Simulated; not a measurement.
**MgRh: tests of the settings**

This session on MgRh sets out to sweep the level of the exchange-correlation grid, then see how the ratio of density to wavefunction cutoff moves the results, then make a cell with atoms moved and axes strained at random.

Computed with an electronic-structure code (DFT PBE, scalar-relativistic, plane waves, PAW, unless a step's input says otherwise).

## (1) The system as given

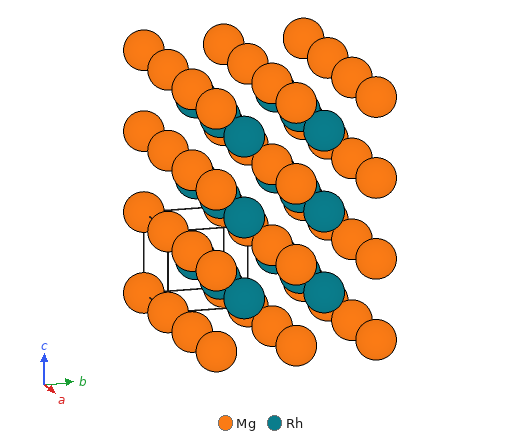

Start, viewed slightly off an axis; magnesium orange, rhodium blue. 3×2×3 cells are drawn. Atoms on the faces are drawn again on the opposite ones.

Coordinates:

```cif
data_structure
_symmetry_space_group_name_H-M 'P 1'
_symmetry_Int_Tables_number 1
_cell_length_a 3.0992
_cell_length_b 3.0992
_cell_length_c 3.0992
_cell_angle_alpha 90.000
_cell_angle_beta 90.000
_cell_angle_gamma 90.000
_cell_volume 29.77
loop_
_atom_site_label
_atom_site_type_symbol
_atom_site_fract_x
_atom_site_fract_y
_atom_site_fract_z
_atom_site_occupancy
Mg1 Mg 0.00000 0.00000 0.00000 1
Rh1 Rh 0.50000 0.50000 0.50000 1
```

The structure comes from the Crystallography Open Database; it is used as listed.

## (2) The base input

Input file input.yaml:

```yaml
crystal:
  lattice:
    - [3.0992, 0.0, 0.0]
    - [0.0, 3.0992, 0.0]
    - [0.0, 0.0, 3.0992]
  atoms:
    - { symbol: Mg, position: [0.0, 0.0, 0.0] }
    - { symbol: Rh, position: [0.5, 0.5, 0.5] }
basis:
  ecutwfc: 420
kpoints:
  mp_grid: { grid: [14, 14, 14] }
hamiltonian:
  xc: pbe
scf:
  occupations: { method: gaussian, width: 0.1 }
output:
  forces: true
  stress: true
  eigenvalues: true
  populations: true
```

It was run beforehand and gave: -4163.7798 eV/atom at zero smearing, pressure 2.68 GPa, largest force 0.000 eV/Å, no gap on the mesh, in 6 SCF cycles and 2.8 s.

## (3) Level of the exchange-correlation grid set to 1

Edit input.yaml of step 2 so:

```diff
@@ -10,2 +10,3 @@
   ecutwfc: 420
+  xc_grid: 1
 kpoints:
@@ -20,2 +21 @@
   eigenvalues: true
-  populations: true
```

Output (excerpt; [...] marks lines left out):

```text
Warning: RAYON_NUM_THREADS=2 ignored (pool sized by the plan → 2); use --threads N
[...]
Pseudopotentials: kind: paw
Pseudopotential: Mg, paw, valence charge 10, recommended cutoff 420 eV (normal), Mg.paw
Pseudopotential: Rh, paw, valence charge 17, recommended cutoff 420 eV (normal), Rh.paw
Functional definition: PBE
[...]
Crystal: 2 atoms, lattice volume = 29.768 Å³
Basis set: ecut = 420 eV, 587 PW (Γ)
Bands: 18, of which v1, the nominal top of the filled ones, is band 14 counted from 1 (13 counted from 0)
Symmetry: 48 space group operations
Space group: Pm-3m (ITA 221), of the structure as read, at distance tolerance 3.1e-5 Å
k-points: 120 of 2744
[...]
SCF iter   1: F=—  HF=-8327.562385 eV  |F-HF|=—  |Δ(HF+E_count)|=         —  Δρ=3.81e-3  dr2=6.99e-3  ethr=1.77e-3  ⟨swp⟩=4.9  Hψ=9394  notcnv=0
[...]
SCF iter   6: F=-8327.562571 eV  HF=-8327.562571 eV  |F-HF|=1.50e-9  |Δ(HF+E_count)|=   6.55e-8  Δρ=3.52e-6  dr2=2.42e-9  ethr=3.70e-10  ⟨swp⟩=5.6  Hψ=8551  notcnv=0
[...]
SCF converged after 6 iterations
Free energy (F): -8327.562571 eV
[...]
E sigma→0 (E₀):  -8327.559561 eV
Entropy (-TS):   -0.006020 eV (-3.010 meV/atom)
Fermi energy:    13.895319 eV
[...]
--- Forces (eV/Å), atoms counted from 1 ---
  atom   1  Mg    -0.00000000    -0.00000000     0.00000000
  atom   2  Rh     0.00000000     0.00000000     0.00000000
[...]
--- Stress (GPa, compression-positive) ---
        2.682102       0.000000       0.000000
        0.000000       2.682102       0.000000
        0.000000       0.000000       2.682102
  P = ⅓ Tr σ = 2.6821 GPa (26.821 kbar)
--- Band table (eV; the first three rows and the last of 120) ---
  k-point 0: bands = ["-63.3208", "-60.1029", "-31.2148", "-31.2148", "-31.2148", "-26.8471", "-26.8471", "-26.8471", "6.9408", "11.0422", "11.0422", "13.7289", "13.7289", "13.7289", "22.2542", "22.2542", "22.2542", "25.3669"]
[...]
```

It took 2.4 s on 2 threads of an x86-64 CPU, shared host; peak memory 0.37 GiB.

Read-out: -4163.7798 eV/atom at zero smearing, pressure 2.68 GPa and no gap on the mesh.

## (4) Level of the exchange-correlation grid: 2

Edit input.yaml of step 3 so:

```diff
@@ -10,3 +10,3 @@
   ecutwfc: 420
-  xc_grid: 1
+  xc_grid: 2
 kpoints:
```

Output (excerpt; [...] marks lines left out):

```text
Warning: RAYON_NUM_THREADS=2 ignored (pool sized by the plan → 2); use --threads N
[...]
[... 4 set-up lines as earlier in the session ...]
[...]
Crystal: 2 atoms, lattice volume = 29.768 Å³
Basis set: ecut = 420 eV, 587 PW (Γ), exchange–correlation on 48×48×48 points (8 copies of the dense FFT grid, shifted against one another)
Bands: 18, of which v1, the nominal top of the filled ones, is band 14 counted from 1 (13 counted from 0)
[... 2 set-up lines as earlier in the session ...]
k-points: 120 of 2744
[...]
SCF iter   1: F=—  HF=-8327.562382 eV  |F-HF|=—  |Δ(HF+E_count)|=         —  Δρ=3.81e-3  dr2=6.99e-3  ethr=1.77e-3  ⟨swp⟩=4.9  Hψ=9394  notcnv=0
[...]
SCF iter   6: F=-8327.562570 eV  HF=-8327.562570 eV  |F-HF|=1.26e-9  |Δ(HF+E_count)|=   6.21e-8  Δρ=3.45e-6  dr2=2.19e-9  ethr=3.70e-10  ⟨swp⟩=5.6  Hψ=8551  notcnv=0
[...]
SCF converged after 6 iterations
Free energy (F): -8327.562570 eV
[...]
E sigma→0 (E₀):  -8327.559560 eV
Entropy (-TS):   -0.006020 eV (-3.010 meV/atom)
Fermi energy:    13.895328 eV
[...]
--- Forces (eV/Å), atoms counted from 1 ---
  atom   1  Mg    -0.00000000     0.00000000    -0.00000000
  atom   2  Rh     0.00000000    -0.00000000     0.00000000
[...]
--- Stress (GPa, compression-positive) ---
        2.682041       0.000000      -0.000000
        0.000000       2.682041       0.000000
        0.000000       0.000000       2.682041
  P = ⅓ Tr σ = 2.6820 GPa (26.820 kbar)
--- Band table (eV; the first three rows and the last of 120) ---
  k-point 0: bands = ["-63.3208", "-60.1029", "-31.2148", "-31.2148", "-31.2148", "-26.8471", "-26.8471", "-26.8471", "6.9408", "11.0422", "11.0422", "13.7289", "13.7289", "13.7289", "22.2542", "22.2542", "22.2542", "25.3669"]
[...]
```

Wall time 2.4 s (2 threads of an x86-64 CPU, shared host); peak memory 0.38 GiB.

Result: -4163.7798 eV/atom at zero smearing, pressure 2.68 GPa and no gap on the mesh.

## (5) Level of the exchange-correlation grid: 3

Edit input.yaml of step 4 so:

```diff
@@ -10,3 +10,3 @@
   ecutwfc: 420
-  xc_grid: 2
+  xc_grid: 3
 kpoints:
```

Output (excerpt; [...] marks lines left out):

```text
Warning: RAYON_NUM_THREADS=2 ignored (pool sized by the plan → 2); use --threads N
[...]
[... 4 set-up lines as earlier in the session ...]
[...]
Crystal: 2 atoms, lattice volume = 29.768 Å³
Basis set: ecut = 420 eV, 587 PW (Γ), exchange–correlation on 72×72×72 points (27 copies of the dense FFT grid, shifted against one another)
Bands: 18, of which v1, the nominal top of the filled ones, is band 14 counted from 1 (13 counted from 0)
[... 2 set-up lines as earlier in the session ...]
k-points: 120 of 2744
[...]
SCF iter   1: F=—  HF=-8327.562393 eV  |F-HF|=—  |Δ(HF+E_count)|=         —  Δρ=3.81e-3  dr2=6.99e-3  ethr=1.77e-3  ⟨swp⟩=4.9  Hψ=9394  notcnv=0
[...]
SCF iter   6: F=-8327.562578 eV  HF=-8327.562578 eV  |F-HF|=1.47e-9  |Δ(HF+E_count)|=   6.56e-8  Δρ=3.52e-6  dr2=2.40e-9  ethr=3.70e-10  ⟨swp⟩=5.6  Hψ=8559  notcnv=0
[...]
SCF converged after 6 iterations
Free energy (F): -8327.562578 eV
[...]
E sigma→0 (E₀):  -8327.559568 eV
Entropy (-TS):   -0.006020 eV (-3.010 meV/atom)
Fermi energy:    13.895326 eV
[...]
--- Forces (eV/Å), atoms counted from 1 ---
  atom   1  Mg    -0.00000000     0.00000000     0.00000000
  atom   2  Rh     0.00000000    -0.00000000     0.00000000
[...]
--- Stress (GPa, compression-positive) ---
        2.681908       0.000000       0.000000
       -0.000000       2.681908       0.000000
       -0.000000       0.000000       2.681908
  P = ⅓ Tr σ = 2.6819 GPa (26.819 kbar)
--- Band table (eV; the first three rows and the last of 120) ---
  k-point 0: bands = ["-63.3208", "-60.1029", "-31.2148", "-31.2148", "-31.2148", "-26.8471", "-26.8471", "-26.8471", "6.9408", "11.0422", "11.0422", "13.7289", "13.7289", "13.7289", "22.2542", "22.2542", "22.2542", "25.3669"]
[...]
```

It took 2.6 s on 2 threads of an x86-64 CPU, shared host; peak memory 0.39 GiB.

This run gives -4163.7798 eV/atom at zero smearing, pressure 2.68 GPa and no gap on the mesh.

## (6) Level of the exchange-correlation grid set to 4

Edit input.yaml of step 5 so:

```diff
@@ -10,3 +10,3 @@
   ecutwfc: 420
-  xc_grid: 3
+  xc_grid: 4
 kpoints:
```

Output (excerpt; [...] marks lines left out):

```text
Warning: RAYON_NUM_THREADS=2 ignored (pool sized by the plan → 2); use --threads N
[...]
[... 4 set-up lines as earlier in the session ...]
[...]
Crystal: 2 atoms, lattice volume = 29.768 Å³
Basis set: ecut = 420 eV, 587 PW (Γ), exchange–correlation on 96×96×96 points (64 copies of the dense FFT grid, shifted against one another)
Bands: 18, of which v1, the nominal top of the filled ones, is band 14 counted from 1 (13 counted from 0)
[... 2 set-up lines as earlier in the session ...]
k-points: 120 of 2744
[...]
SCF iter   1: F=—  HF=-8327.562393 eV  |F-HF|=—  |Δ(HF+E_count)|=         —  Δρ=3.81e-3  dr2=6.99e-3  ethr=1.77e-3  ⟨swp⟩=4.9  Hψ=9394  notcnv=0
[...]
SCF iter   6: F=-8327.562578 eV  HF=-8327.562578 eV  |F-HF|=1.48e-9  |Δ(HF+E_count)|=   6.57e-8  Δρ=3.53e-6  dr2=2.42e-9  ethr=3.70e-10  ⟨swp⟩=5.6  Hψ=8550  notcnv=0
[...]
SCF converged after 6 iterations
Free energy (F): -8327.562578 eV
[...]
E sigma→0 (E₀):  -8327.559568 eV
Entropy (-TS):   -0.006020 eV (-3.010 meV/atom)
Fermi energy:    13.895326 eV
[...]
--- Forces (eV/Å), atoms counted from 1 ---
  atom   1  Mg    -0.00000000    -0.00000000    -0.00000000
  atom   2  Rh     0.00000000     0.00000000     0.00000000
[...]
--- Stress (GPa, compression-positive) ---
        2.681905       0.000000       0.000000
        0.000000       2.681905       0.000000
        0.000000       0.000000       2.681905
  P = ⅓ Tr σ = 2.6819 GPa (26.819 kbar)
--- Band table (eV; the first three rows and the last of 120) ---
  k-point 0: bands = ["-63.3208", "-60.1029", "-31.2148", "-31.2148", "-31.2148", "-26.8471", "-26.8471", "-26.8471", "6.9408", "11.0422", "11.0422", "13.7289", "13.7289", "13.7289", "22.2542", "22.2542", "22.2542", "25.3669"]
[...]
```

It took 2.6 s on 2 threads of an x86-64 CPU, shared host; peak memory 0.4 GiB.

This run gives -4163.7798 eV/atom at zero smearing, pressure 2.68 GPa and no gap on the mesh.

## (7) The sweep of the level of the exchange-correlation grid side by side

ΔE: energy per atom at zero smearing, less that of the run at 4. Pressure is positive in compression.

| level | ΔE (meV/atom) | pressure (GPa) | SCF cycles | CPU time |
| --- | --- | --- | --- | --- |
| 1 | 0.00 | 2.68 | 6 | 4.3 s |
| 2 | 0.00 | 2.68 | 6 | 4.3 s |
| 3 | 0.00 | 2.68 | 6 | 4.6 s |
| 4 | 0.00 | 2.68 | 6 | 4.6 s |

Times: CPU seconds on a shared machine, a rough guide.

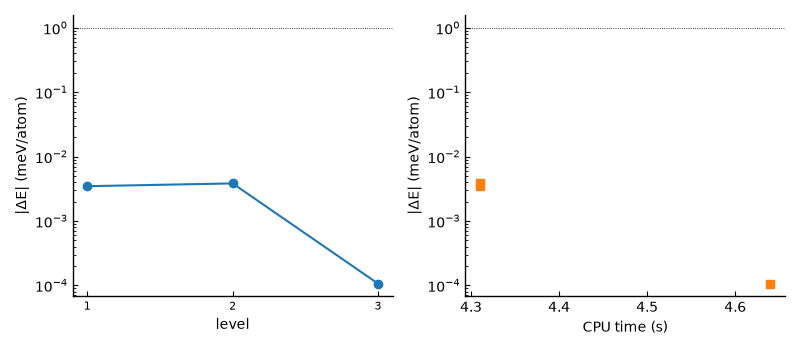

Size of the energy difference from the reference against the level of the exchange-correlation grid (left) and against the time spent (right); the dotted line marks 1 meV/atom. The reference itself is not drawn.

The level of the exchange-correlation grid hardly matters here: all runs agree within 0.00 meV/atom.

## (8) Ratio of density to wavefunction cutoff set to 2

Edit input.yaml of step 6 so:

```diff
@@ -10,3 +10,3 @@
   ecutwfc: 420
-  xc_grid: 4
+  ecutrho_ratio: 2
 kpoints:
```

Output (excerpt; [...] marks lines left out):

```text
Warning: basis.ecutrho_ratio = 2 (ecutrho = 840 eV) is below the records' recommended 1680 eV
settings of this run that can trade accuracy for cost: basis.ecutrho_ratio < 4. Do not mix this run's numbers with those of runs without the same settings; the input reference describes each key
Warning: RAYON_NUM_THREADS=2 ignored (pool sized by the plan → 2); use --threads N
[...]
[... 4 set-up lines as earlier in the session ...]
[...]
Crystal: 2 atoms, lattice volume = 29.768 Å³
Basis set: ecut = 420 eV, 587 PW (Γ), exchange–correlation on 36×36×36 points (8 copies of the dense FFT grid, shifted against one another)
Bands: 18, of which v1, the nominal top of the filled ones, is band 14 counted from 1 (13 counted from 0)
[... 1 set-up line as earlier in the session ...]
[...]
SCF converged after 6 iterations
Free energy (F): -8327.563191 eV
[...]
E sigma→0 (E₀):  -8327.560185 eV
Entropy (-TS):   -0.006012 eV (-3.006 meV/atom)
Fermi energy:    13.895332 eV
[...]
--- Forces (eV/Å), atoms counted from 1 ---
  atom   1  Mg     0.00000000    -0.00000000     0.00000000
  atom   2  Rh    -0.00000000     0.00000000     0.00000000
[...]
--- Stress (GPa, compression-positive) ---
        2.695482       0.000000       0.000000
        0.000000       2.695482       0.000000
        0.000000       0.000000       2.695482
  P = ⅓ Tr σ = 2.6955 GPa (26.955 kbar)
--- Band table (eV; the first three rows and the last of 120) ---
  k-point 0: bands = ["-63.3206", "-60.1031", "-31.2147", "-31.2147", "-31.2147", "-26.8473", "-26.8473", "-26.8473", "6.9408", "11.0426", "11.0426", "13.7284", "13.7284", "13.7284", "22.2542", "22.2542", "22.2542", "25.3671"]
[...]
settings of this run that can trade accuracy for cost: basis.ecutrho_ratio < 4. Do not mix this run's numbers with those of runs without the same settings; the input reference describes each key
```

Wall time 3.5 s (2 threads of an x86-64 CPU, shared host); peak memory 0.38 GiB.

This run gives -4163.7801 eV/atom at zero smearing, pressure 2.70 GPa and no gap on the mesh. The log warns that the cutoff lies under the recommended one.

## (9) Ratio of density to wavefunction cutoff set to 3

Edit input.yaml of step 8 so:

```diff
@@ -10,3 +10,3 @@
   ecutwfc: 420
-  ecutrho_ratio: 2
+  ecutrho_ratio: 3
 kpoints:
```

Output (excerpt; [...] marks lines left out):

```text
Warning: basis.ecutrho_ratio = 3 (ecutrho = 1260 eV) is below the records' recommended 1680 eV
settings of this run that can trade accuracy for cost: basis.ecutrho_ratio < 4. Do not mix this run's numbers with those of runs without the same settings; the input reference describes each key
Warning: RAYON_NUM_THREADS=2 ignored (pool sized by the plan → 2); use --threads N
[...]
[... 4 set-up lines as earlier in the session ...]
[...]
Crystal: 2 atoms, lattice volume = 29.768 Å³
Basis set: ecut = 420 eV, 587 PW (Γ), exchange–correlation on 40×40×40 points (8 copies of the dense FFT grid, shifted against one another)
Bands: 18, of which v1, the nominal top of the filled ones, is band 14 counted from 1 (13 counted from 0)
[... 1 set-up line as earlier in the session ...]
[...]
SCF converged after 6 iterations
Free energy (F): -8327.562648 eV
[...]
E sigma→0 (E₀):  -8327.559639 eV
Entropy (-TS):   -0.006019 eV (-3.010 meV/atom)
Fermi energy:    13.895311 eV
[...]
--- Forces (eV/Å), atoms counted from 1 ---
  atom   1  Mg     0.00000000     0.00000000    -0.00000000
  atom   2  Rh    -0.00000000     0.00000000     0.00000000
[...]
--- Stress (GPa, compression-positive) ---
        2.682185       0.000000       0.000000
        0.000000       2.682185       0.000000
        0.000000       0.000000       2.682185
  P = ⅓ Tr σ = 2.6822 GPa (26.822 kbar)
--- Band table (eV; the first three rows and the last of 120) ---
  k-point 0: bands = ["-63.3208", "-60.1029", "-31.2148", "-31.2148", "-31.2148", "-26.8471", "-26.8471", "-26.8471", "6.9408", "11.0422", "11.0422", "13.7289", "13.7289", "13.7289", "22.2542", "22.2542", "22.2542", "25.3669"]
[...]
settings of this run that can trade accuracy for cost: basis.ecutrho_ratio < 4. Do not mix this run's numbers with those of runs without the same settings; the input reference describes each key
```

Run time: 3.5 s. Hardware: 2 threads of an x86-64 CPU, shared host; peak memory 0.36 GiB.

Read-out: -4163.7798 eV/atom at zero smearing, pressure 2.68 GPa and no gap on the mesh. The log warns that the cutoff lies under the recommended one.

## (10) Ratio of density to wavefunction cutoff set to 9

Edit input.yaml of step 9 so:

```diff
@@ -10,3 +10,3 @@
   ecutwfc: 420
-  ecutrho_ratio: 3
+  ecutrho_ratio: 9
 kpoints:
```

Output (excerpt; [...] marks lines left out):

```text
Warning: RAYON_NUM_THREADS=2 ignored (pool sized by the plan → 2); use --threads N
[...]
[... 4 set-up lines as earlier in the session ...]
[...]
Crystal: 2 atoms, lattice volume = 29.768 Å³
Basis set: ecut = 420 eV, 587 PW (Γ), exchange–correlation on 64×64×64 points (8 copies of the dense FFT grid, shifted against one another)
Bands: 18, of which v1, the nominal top of the filled ones, is band 14 counted from 1 (13 counted from 0)
[... 2 set-up lines as earlier in the session ...]
k-points: 120 of 2744
[...]
SCF iter   1: F=—  HF=-8327.562370 eV  |F-HF|=—  |Δ(HF+E_count)|=         —  Δρ=3.83e-3  dr2=7.00e-3  ethr=1.77e-3  ⟨swp⟩=4.9  Hψ=9395  notcnv=0
[...]
SCF iter   6: F=-8327.562547 eV  HF=-8327.562547 eV  |F-HF|=1.63e-9  |Δ(HF+E_count)|=   6.81e-8  Δρ=3.58e-6  dr2=2.58e-9  ethr=3.70e-10  ⟨swp⟩=5.6  Hψ=8555  notcnv=0
[...]
SCF converged after 6 iterations
Free energy (F): -8327.562547 eV
[...]
E sigma→0 (E₀):  -8327.559537 eV
Entropy (-TS):   -0.006020 eV (-3.010 meV/atom)
Fermi energy:    13.895328 eV
[...]
--- Forces (eV/Å), atoms counted from 1 ---
  atom   1  Mg    -0.00000000     0.00000000    -0.00000000
  atom   2  Rh     0.00000000     0.00000000    -0.00000000
[...]
--- Stress (GPa, compression-positive) ---
        2.681928      -0.000000      -0.000000
        0.000000       2.681928       0.000000
        0.000000       0.000000       2.681928
  P = ⅓ Tr σ = 2.6819 GPa (26.819 kbar)
--- Band table (eV; the first three rows and the last of 120) ---
  k-point 0: bands = ["-63.3208", "-60.1029", "-31.2148", "-31.2148", "-31.2148", "-26.8471", "-26.8471", "-26.8471", "6.9408", "11.0422", "11.0422", "13.7289", "13.7289", "13.7289", "22.2542", "22.2542", "22.2542", "25.3669"]
[...]
```

It took 2.6 s on 2 threads of an x86-64 CPU, shared host; peak memory 0.39 GiB.

Result: -4163.7798 eV/atom at zero smearing, pressure 2.68 GPa and no gap on the mesh.

## (11) Summary: the ratio of density to wavefunction cutoff

ΔE: energy per atom at zero smearing, less that of the run at 9. Pressure is positive in compression.

| ratio | ΔE (meV/atom) | pressure (GPa) | SCF cycles | CPU time |
| --- | --- | --- | --- | --- |
| 2 | -0.32 | 2.70 | 6 | 6.4 s |
| 3 | -0.05 | 2.68 | 6 | 6.3 s |
| 9 | 0.00 | 2.68 | 6 | 4.7 s |

The times were taken beside other jobs on the same host; read them as orders of magnitude.

Over the range tried, the ratio of density to wavefunction cutoff moves the energy by 0.32 meV/atom at most.

## (12) Atoms moved at random, cell strained

Input file input.yaml:

```yaml
crystal:
  lattice:
    - [3.1126451815, -0.023361695, -0.011327224]
    - [-0.023361695, 3.1662303941, -0.0005411114]
    - [-0.011327224, -0.0005411114, 3.0662449621]
  atoms:
    - { symbol: Mg, position: [0.00373458, -0.0043201831, -0.0061381945] }
    - { symbol: Rh, position: [0.5147842638, 0.5122241079, 0.5025875897] }
basis:
  ecutwfc: 420
kpoints:
  mp_grid: { grid: [10, 10, 10] }
hamiltonian:
  xc: pbe
scf:
  occupations: { method: gaussian, width: 0.1 }
output:
  forces: true
  stress: true
  eigenvalues: true
```

Output (excerpt; [...] marks lines left out):

```text
Warning: RAYON_NUM_THREADS=2 ignored (pool sized by the plan → 2); use --threads N
[...]
[... 4 set-up lines as earlier in the session ...]
[...]
Crystal: 2 atoms, lattice volume = 30.217 Å³
Basis set: ecut = 420 eV, 603 PW (Γ), exchange–correlation on 48×48×48 points (8 copies of the dense FFT grid, shifted against one another)
Bands: 18, of which v1, the nominal top of the filled ones, is band 14 counted from 1 (13 counted from 0)
Symmetry: 1 space group operations
Space group: P1 (ITA 1), of the structure as read, at distance tolerance 3.1e-5 Å
k-points: 504 of 1000 (time reversal used)
[...]
SCF iter   1: F=—  HF=-8327.543131 eV  |F-HF|=—  |Δ(HF+E_count)|=         —  Δρ=3.83e-3  dr2=3.33e-3  ethr=1.77e-3  ⟨swp⟩=5.0  Hψ=39225  notcnv=0
[...]
SCF iter   6: F=-8327.544059 eV  HF=-8327.544059 eV  |F-HF|=2.08e-8  |Δ(HF+E_count)|=   4.00e-7  Δρ=9.50e-6  dr2=2.74e-8  ethr=3.70e-10  ⟨swp⟩=4.5  Hψ=36032  notcnv=0
[...]
SCF converged after 6 iterations
Free energy (F): -8327.544059 eV
[...]
E sigma→0 (E₀):  -8327.540924 eV
Entropy (-TS):   -0.006270 eV (-3.135 meV/atom)
Fermi energy:    13.670154 eV
[...]
--- Forces (eV/Å), atoms counted from 1 ---
  atom   1  Mg     0.20871556     0.30429343     0.15089585
  atom   2  Rh    -0.20874713    -0.30436200    -0.15090558
[...]
--- Stress (GPa, compression-positive) ---
        1.133119       1.331327       0.638663
        1.331326      -0.281393       0.185043
        0.638663       0.185043       2.603532
  P = ⅓ Tr σ = 1.1518 GPa (11.518 kbar)
--- Band table (eV; the first three rows and the last of 504) ---
  k-point 0: bands = ["-63.5909", "-60.3820", "-31.4980", "-31.4831", "-31.4718", "-27.1280", "-27.1268", "-27.1250", "6.7485", "10.8194", "10.8328", "13.3802", "13.4483", "13.5307", "21.4118", "21.9277", "22.3934", "24.9515"]
[...]
```

Run time: 16 s. Hardware: 2 threads of an x86-64 CPU, shared host; peak memory 0.56 GiB.

The change: all atoms moved at random (spread 0.04 Å), cell strained at random (1 %), on a 10×10×10 mesh.

This run gives -4163.7705 eV/atom at zero smearing, pressure 1.15 GPa, largest force 0.399 eV/Å and no gap on the mesh.

## (13) Outcome

```
                                                                   quantity                                 value
 level of the exchange-correlation grid: within 10 and 1 meV/atom of 4 from                                  1; 1
ratio of density to wavefunction cutoff: within 10 and 1 meV/atom of 9 from                                  2; 2
                                                             displaced cell  pressure 1.2 GPa, no gap on the mesh
```

What this shows: The level of the exchange-correlation grid hardly matters here: all runs agree within 0.00 meV/atom. Over the range tried, the ratio of density to wavefunction cutoff moves the energy by 0.32 meV/atom at most. In some runs cutoff or mesh lie under the advised values, so their numbers carry a basis error.
